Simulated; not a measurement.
# CsPbBr₃: electron bands

CsPbBr₃ (space group Pm3̄m, No. 221), with a = 5.949 Å. The bands below were taken from a PBE calculation by the program (a plane-wave cutoff of 420 eV and 4 × 4 × 4 k-points). Dots are the computed points. Zero is the top of the valence band.

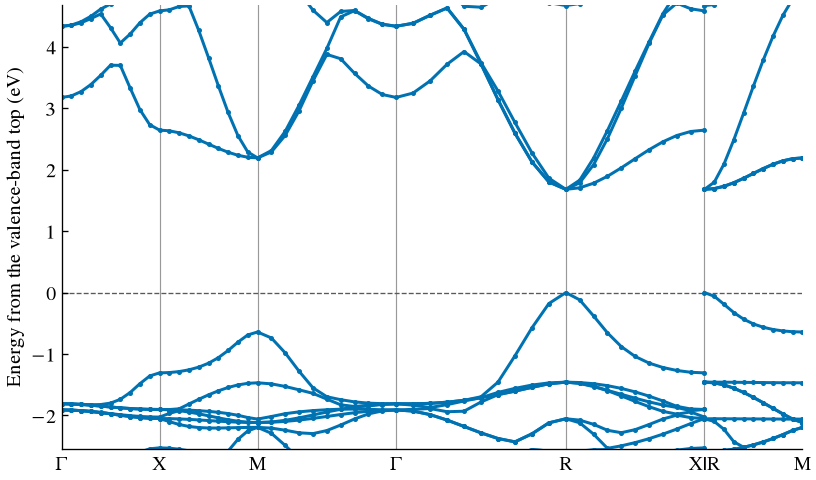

**Where on the path is the highest filled state?** At R.

**Where does the lowest empty state lie?** At R.

**Is the gap on this path direct, and how large is it?** Direct, 1.68 eV.

PBE as a rule gives too small a gap, so the measured one is probably larger. No spin–orbit coupling is included, which for Pb changes the bands noticeably.

Measured cost: 9.4 s on 1 × NVIDIA H100 80GB HBM3 (shared by up to 3 runs) with 4 threads of AMD EPYC 7R13 (Zen 3), shared host (SCF and bands, PBE, CsPbBr3, 5 atoms, k-mesh 4×4×4, cutoff 420 eV).
